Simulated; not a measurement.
## Molecular dynamics, with input and output: TiHOF₃ (part 1 of 2)

System: TiHOF₃.
Method: RKS BLYP-d4/6-31G*.

The geometry comes from this level: PBE0-D4/def2-TZVP. Figures and captions count atoms from 1; the log counts them from 0 in places.

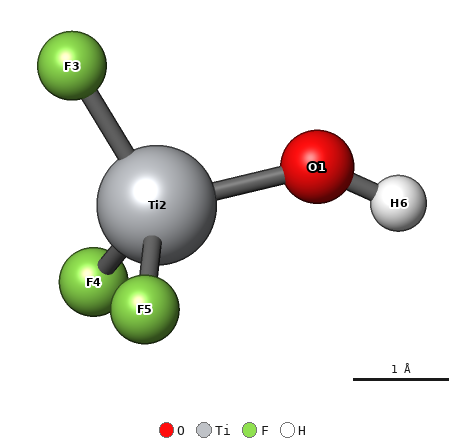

*The input geometry (ball-and-stick view, seen at a tilt; atoms are numbered from 1 in the order of the input). Sticks mark near contacts.*

Bond lengths as drawn: F–Ti 1.75 Å, H–O 0.96 Å and O–Ti 1.76 Å.

Input
```yaml
crystal:
  periodic: [false, false, false]
  atoms:
    - {symbol: O, position_ang: [-0.850019, 0.554108, 0.859997]}
    - {symbol: Ti, position_ang: [0.347121, -0.222651, -0.172725]}
    - {symbol: F, position_ang: [1.621023, -0.884745, 0.826901]}
    - {symbol: F, position_ang: [-0.409742, -1.495521, -1.105306]}
    - {symbol: F, position_ang: [1.008153, 0.944477, -1.296735]}
    - {symbol: H, position_ang: [-1.674537, 1.040433, 0.841668]}
basis:
  gaussian: {orbitals: "6-31G*"}
hamiltonian: {xc: {name: BLYP}, dispersion: d4}
md: {timestep: 1 fs, n_steps: 30, ensemble: nvt_nose_hoover, temperature: 300, initial_velocities: maxwell_boltzmann, seed: 239}
```

Hardware: 4 threads of Arm Neoverse V2, 23 GiB of memory available, shared host.

Run as:
```bash
dft run in.yaml --threads 4 --pin off --events-out ev --progress --plain --max-ram 10444MiB
```

Log
```
Functional definition: BLYP
  name "BLYP"
  cite "Becke, Phys. Rev. A 38, 3098 (1988) doi:10.1103/PhysRevA.38.3098"
  cite "Lee, Yang & Parr, Phys. Rev. B 37, 785 (1988) doi:10.1103/PhysRevB.37.785"
  parameter beta = 0.0042
  parameter a = 0.04918
  parameter b = 0.132
  parameter c = 0.2533
  parameter d = 0.349
  exchange = b88_x(beta = beta)
  correlation = lyp_c(a = a, b = b, c = c, d = d)
969 factors; their error is unknown
mean field evaluation 1: about -33321.3139 eV, gradient 9.2e1 eV
mean field evaluation 2: about -32889.6518 eV, gradient 5.0e2 eV
mean field evaluation 4: about -33333.0758 eV, gradient 3.3e1 eV
mean field evaluation 8: about -33335.0866 eV, gradient 4.9e-1 eV
mean field evaluation 16: about -33335.0411 eV, gradient 2.5e-3 eV
mean field -33335.04111546 eV, -1225.0401656908 hartree, gradient 2.3e-5 eV, S^2 0.000000; 0 other end points of the search recorded, 0 dependent functions left out
the calculation of the forces begins
reference -33335.04151168 eV, -1225.0401802517 hartree; 29, 29 occupied and 69, 69 virtual orbitals, 969 factors
md step     0: t =     0.00 fs  T =   300.0 K  F+E_penalty+E_count = -33335.26881593 eV  E_kin = 0.155112 eV  conserved = -33335.11370393 eV  (30 SCF iters)
these checks for a lower state are left out or cut short: starts, cluster_reference, orbital_swaps, neighbouring_geometries, increment
969 factors; their error is unknown
mean field -33335.02243470 eV, -1225.0394791855 hartree, gradient 9.8e-6 eV, S^2 0.000000; 0 other end points of the search recorded, 0 dependent functions left out
the calculation of the forces begins
reference -33335.02283113 eV, -1225.0394937540 hartree; 29, 29 occupied and 69, 69 virtual orbitals, 969 factors
md step     1: t =     1.00 fs  T =   270.4 K  F+E_penalty+E_count = -33335.25016076 eV  E_kin = 0.139828 eV  conserved = -33335.11033335 eV  (30 SCF iters, 3 dispersion substeps)
[... from here on the SCF iterations and repeated set-up lines of each step are left out, up to the last step ...]
md step     2: t =     2.00 fs  T =   284.9 K  F+E_penalty+E_count = -33335.25852409 eV  E_kin = 0.147290 eV  conserved = -33335.11123685 eV  (29 SCF iters, 3 dispersion substeps)
md step     3: t =     3.00 fs  T =   325.2 K  F+E_penalty+E_count = -33335.28249575 eV  E_kin = 0.168134 eV  conserved = -33335.11436898 eV  (30 SCF iters, 3 dispersion substeps)
md step     4: t =     4.00 fs  T =   321.2 K  F+E_penalty+E_count = -33335.27973172 eV  E_kin = 0.166057 eV  conserved = -33335.11368462 eV  (31 SCF iters, 3 dispersion substeps)
md step     5: t =     5.00 fs  T =   283.2 K  F+E_penalty+E_count = -33335.25775881 eV  E_kin = 0.146401 eV  conserved = -33335.11136785 eV  (30 SCF iters, 3 dispersion substeps)
md step     6: t =     6.00 fs  T =   270.5 K  F+E_penalty+E_count = -33335.25054413 eV  E_kin = 0.139882 eV  conserved = -33335.11067352 eV  (31 SCF iters, 3 dispersion substeps)
md step     7: t =     7.00 fs  T =   302.9 K  F+E_penalty+E_count = -33335.26884839 eV  E_kin = 0.156599 eV  conserved = -33335.11226513 eV  (31 SCF iters, 3 dispersion substeps)
md step     8: t =     8.00 fs  T =   336.8 K  F+E_penalty+E_count = -33335.28847490 eV  E_kin = 0.174127 eV  conserved = -33335.11436689 eV  (32 SCF iters, 3 dispersion substeps)
md step     9: t =     9.00 fs  T =   321.6 K  F+E_penalty+E_count = -33335.27966820 eV  E_kin = 0.166258 eV  conserved = -33335.11343080 eV  (32 SCF iters, 3 dispersion substeps)
md step    10: t =    10.00 fs  T =   283.5 K  F+E_penalty+E_count = -33335.25689749 eV  E_kin = 0.146590 eV  conserved = -33335.11032613 eV  (30 SCF iters, 3 dispersion substeps)
md step    11: t =    11.00 fs  T =   288.3 K  F+E_penalty+E_count = -33335.26062131 eV  E_kin = 0.149077 eV  conserved = -33335.11156341 eV  (29 SCF iters, 3 dispersion substeps)
md step    12: t =    12.00 fs  T =   311.3 K  F+E_penalty+E_count = -33335.27525135 eV  E_kin = 0.160949 eV  conserved = -33335.11432274 eV  (30 SCF iters, 3 dispersion substeps)
md step    13: t =    13.00 fs  T =   289.3 K  F+E_penalty+E_count = -33335.26304996 eV  E_kin = 0.149566 eV  conserved = -33335.11350458 eV  (30 SCF iters, 3 dispersion substeps)
md step    14: t =    14.00 fs  T =   236.6 K  F+E_penalty+E_count = -33335.23368473 eV  E_kin = 0.122350 eV  conserved = -33335.11135623 eV  (31 SCF iters, 3 dispersion substeps)
md step    15: t =    15.00 fs  T =   209.1 K  F+E_penalty+E_count = -33335.21880152 eV  E_kin = 0.108101 eV  conserved = -33335.11072788 eV  (31 SCF iters, 3 dispersion substeps)
md step    16: t =    16.00 fs  T =   224.4 K  F+E_penalty+E_count = -33335.22814527 eV  E_kin = 0.116004 eV  conserved = -33335.11218111 eV  (29 SCF iters, 3 dispersion substeps)
md step    17: t =    17.00 fs  T =   242.7 K  F+E_penalty+E_count = -33335.23959077 eV  E_kin = 0.125474 eV  conserved = -33335.11417629 eV  (31 SCF iters, 3 dispersion substeps)
md step    18: t =    18.00 fs  T =   215.6 K  F+E_penalty+E_count = -33335.22490593 eV  E_kin = 0.111491 eV  conserved = -33335.11349830 eV  (30 SCF iters, 3 dispersion substeps)
md step    19: t =    19.00 fs  T =   164.8 K  F+E_penalty+E_count = -33335.19555835 eV  E_kin = 0.085204 eV  conserved = -33335.11046314 eV  (32 SCF iters, 3 dispersion substeps)
md step    20: t =    20.00 fs  T =   156.8 K  F+E_penalty+E_count = -33335.19206991 eV  E_kin = 0.081070 eV  conserved = -33335.11113703 eV  (31 SCF iters, 3 dispersion substeps)
md step    21: t =    21.00 fs  T =   178.4 K  F+E_penalty+E_count = -33335.20597120 eV  E_kin = 0.092218 eV  conserved = -33335.11392847 eV  (31 SCF iters, 3 dispersion substeps)
md step    22: t =    22.00 fs  T =   165.4 K  F+E_penalty+E_count = -33335.19886866 eV  E_kin = 0.085533 eV  conserved = -33335.11355792 eV  (31 SCF iters, 3 dispersion substeps)
md step    23: t =    23.00 fs  T =   120.5 K  F+E_penalty+E_count = -33335.17352813 eV  E_kin = 0.062294 eV  conserved = -33335.11150246 eV  (31 SCF iters, 3 dispersion substeps)
md step    24: t =    24.00 fs  T =    95.3 K  F+E_penalty+E_count = -33335.15957338 eV  E_kin = 0.049277 eV  conserved = -33335.11060494 eV  (31 SCF iters, 3 dispersion substeps)
md step    25: t =    25.00 fs  T =   114.8 K  F+E_penalty+E_count = -33335.17072635 eV  E_kin = 0.059371 eV  conserved = -33335.11171240 eV  (31 SCF iters, 3 dispersion substeps)
md step    26: t =    26.00 fs  T =   148.6 K  F+E_penalty+E_count = -33335.19012910 eV  E_kin = 0.076811 eV  conserved = -33335.11374353 eV  (32 SCF iters, 3 dispersion substeps)
md step    27: t =    27.00 fs  T =   146.2 K  F+E_penalty+E_count = -33335.18883895 eV  E_kin = 0.075614 eV  conserved = -33335.11373417 eV  (32 SCF iters, 3 dispersion substeps)
md step    28: t =    28.00 fs  T =   114.7 K  F+E_penalty+E_count = -33335.16954089 eV  E_kin = 0.059319 eV  conserved = -33335.11081307 eV  (32 SCF iters, 3 dispersion substeps)
md step    29: t =    29.00 fs  T =   120.2 K  F+E_penalty+E_count = -33335.17211337 eV  E_kin = 0.062148 eV  conserved = -33335.11063717 eV  (30 SCF iters, 3 dispersion substeps)
these checks for a lower state are left out or cut short: starts, cluster_reference, orbital_swaps, neighbouring_geometries, increment
969 factors; their error is unknown
mean field -33334.97635298 eV, -1225.0377857134 hartree, gradient 1.5e-5 eV, S^2 0.000000; 0 other end points of the search recorded, 0 dependent functions left out
the calculation of the forces begins
reference -33334.97675252 eV, -1225.0378003962 hartree; 29, 29 occupied and 69, 69 virtual orbitals, 969 factors
969 factors; their error is unknown
mean field evaluation 256: about -33323.8665 eV, gradient 8.7e1 eV
mean field -33334.97635298 eV, -1225.0377857134 hartree, gradient 1.5e-5 eV, S^2 0.000000; 1 other end points of the search recorded, 0 dependent functions left out
the calculation of the forces begins
reference -33334.97675252 eV, -1225.0378003962 hartree; 29, 29 occupied and 69, 69 virtual orbitals, 969 factors
md step    30: t =    30.00 fs  T =   166.0 K  F+E_penalty+E_count = -33335.19870457 eV  E_kin = 0.085809 eV  conserved = -33335.11367556 eV  (30 SCF iters, 3 dispersion substeps)
```

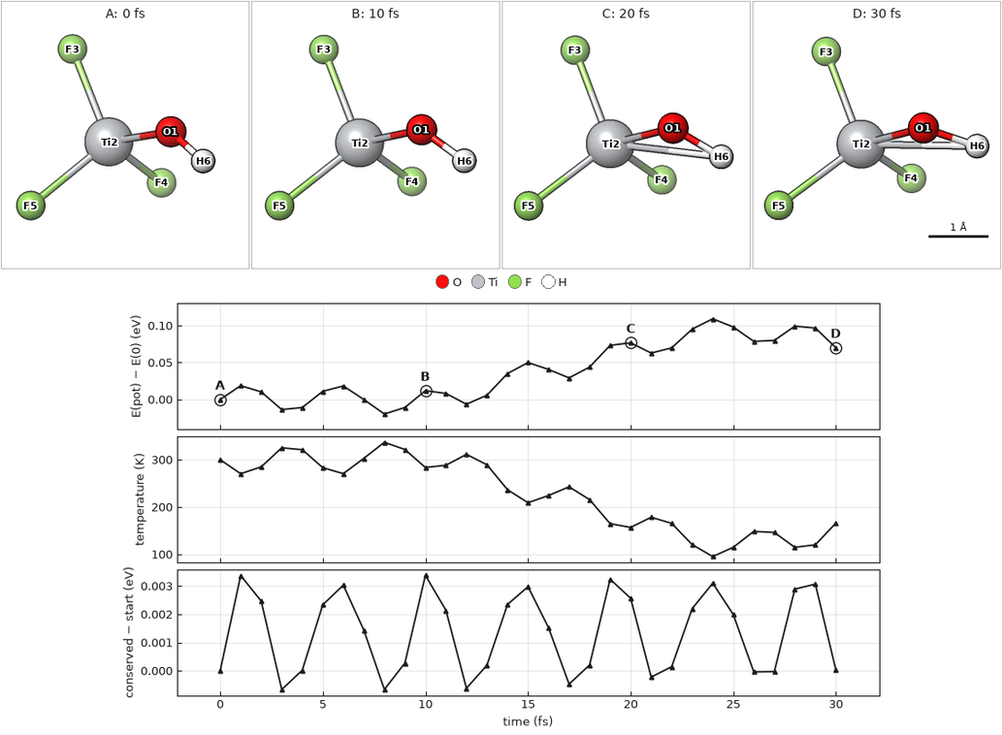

*Frames of the molecular dynamics (ball-and-stick, seen at a tilt) above the curves, on which the letters mark them.*

The trajectory kept here has 31 frames over 30 fs. The temperature starts at 300 K, ranges from 95 to 337 K and averages 161 K over the second half. The potential energy ends 0.070 eV above its first value. The conserved quantity stays within 0.004 eV. After an unweighted best fit of the last frame on the first, the root-mean-square displacement is 0.25 Å, and H6 has moved furthest (0.42 Å).

```
Total energy: -33335.19910411 eV, -1225.0459716664 hartree
Atom 0 at    -0.856026     0.633967     0.961721 Å, force     1.021193    -0.316489    -0.820988 eV/Å
Atom 1 at     0.320335    -0.200152    -0.198829 Å, force     0.158603     0.593706     0.432248 eV/Å
Atom 2 at     1.571682    -0.923416     0.786774 Å, force     0.218163     0.056367     0.121731 eV/Å
Atom 3 at    -0.348834    -1.562326    -1.073529 Å, force    -0.335794     0.062923    -0.144525 eV/Å
Atom 4 at     1.073738     0.965299    -1.310844 Å, force    -0.268206    -0.276687     0.271412 eV/Å
Atom 5 at    -1.761342     0.300044     0.890044 Å, force    -0.793959    -0.119819     0.140121 eV/Å
Dipole moment:    -0.437796    -0.063144     0.002332 e Å
```

Trajectory as extended XYZ (Å, eV, eV/Å), 31 frames, from step=0 to step=30
```
6
Properties=species:S:1:pos:R:3:forces:R:3 step=0 time_fs=0.0 energy=-33335.26882 temperature=300.0
O    -0.8500    0.5541    0.8600    0.2697  -0.1236   0.5302
Ti    0.3471   -0.2227   -0.1727    0.1576  -0.1050  -0.1832
F     1.6210   -0.8847    0.8269    0.3169  -0.1661   0.2320
F    -0.4097   -1.4955   -1.1053   -0.1632  -0.3207  -0.2367
F     1.0082    0.9445   -1.2967    0.1801   0.2697  -0.2829
H    -1.6745    1.0404    0.8417   -0.7611   0.4458  -0.0593
6
Properties=species:S:1:pos:R:3:forces:R:3 step=1 time_fs=1.0 energy=-33335.25016 temperature=270.4
O    -0.8489    0.5571    0.8640    1.1194  -0.5508   0.5271
Ti    0.3458   -0.2205   -0.1733    0.1644  -0.2114  -0.2023
F     1.6191   -0.8866    0.8255    0.2904  -0.1411   0.2114
F    -0.4078   -1.5003   -1.1052   -0.1303  -0.2284  -0.1826
F     1.0107    0.9451   -1.2972    0.1668   0.2613  -0.2730
H    -1.6762    1.0048    0.8366   -1.6108   0.8703  -0.0806
6
Properties=species:S:1:pos:R:3:forces:R:3 step=2 time_fs=2.0 energy=-33335.25852 temperature=284.9
O    -0.8470    0.5599    0.8684    0.9786  -0.4086   0.5185
Ti    0.3444   -0.2185   -0.1740    0.1741  -0.3171  -0.2289
F     1.6173   -0.8886    0.8243    0.2635  -0.1154   0.1909
F    -0.4059   -1.5052   -1.1051   -0.0994  -0.1373  -0.1299
F     1.0133    0.9459   -1.2977    0.1530   0.2527  -0.2623
H    -1.6933    0.9776    0.8307   -1.4698   0.7257  -0.0882
6
Properties=species:S:1:pos:R:3:forces:R:3 step=3 time_fs=3.0 energy=-33335.28250 temperature=325.2
O    -0.8446    0.5623    0.8731   -0.0457   0.1164   0.4739
Ti    0.3432   -0.2165   -0.1746    0.1843  -0.4193  -0.2607
F     1.6156   -0.8906    0.8231    0.2364  -0.0895   0.1706
F    -0.4041   -1.5101   -1.1051   -0.0708  -0.0488  -0.0796
F     1.0160    0.9468   -1.2984    0.1383   0.2431  -0.2502
H    -1.7245    0.9573    0.8240   -0.4424   0.1981  -0.0538
6
Properties=species:S:1:pos:R:3:forces:R:3 step=4 time_fs=4.0 energy=-33335.27973 temperature=321.2
O    -0.8422    0.5648    0.8781   -1.1822   0.5981   0.3973
Ti    0.3419   -0.2145   -0.1754    0.1902  -0.5129  -0.2891
F     1.6141   -0.8927    0.8220    0.2071  -0.0623   0.1485
F    -0.4023   -1.5151   -1.1052   -0.0432   0.0381  -0.0306
F     1.0187    0.9479   -1.2992    0.1215   0.2297  -0.2341
H    -1.7599    0.9388    0.8168    0.7067  -0.2907   0.0080
6
Properties=species:S:1:pos:R:3:forces:R:3 step=5 time_fs=5.0 energy=-33335.25776 temperature=283.2
O    -0.8405    0.5677    0.8833   -1.8969   0.8299   0.3078
Ti    0.3407   -0.2127   -0.1762    0.1891  -0.5919  -0.3043
F     1.6127   -0.8948    0.8210    0.1737  -0.0330   0.1226
F    -0.4005   -1.5200   -1.1052   -0.0156   0.1248   0.0182
F     1.0215    0.9490   -1.3001    0.1013   0.2096  -0.2115
H    -1.7886    0.9176    0.8096    1.4484  -0.5394   0.0672
6
Properties=species:S:1:pos:R:3:forces:R:3 step=6 time_fs=6.0 energy=-33335.25054 temperature=270.5
O    -0.8400    0.5711    0.8887   -2.0410   0.8091   0.2201
Ti    0.3395   -0.2110   -0.1770    0.1811  -0.6528  -0.3001
F     1.6113   -0.8969    0.8201    0.1356  -0.0016   0.0921
F    -0.3987   -1.5249   -1.1053    0.0123   0.2115   0.0670
F     1.0244    0.9503   -1.3012    0.0772   0.1817  -0.1816
H    -1.8033    0.8913    0.8031    1.6347  -0.5479   0.1024
```

Run time: the run behind this (6 atoms in its input) took 31 s (wall time) on 4 threads of Arm Neoverse V2. The machine was shared with other jobs. The program was a development build.
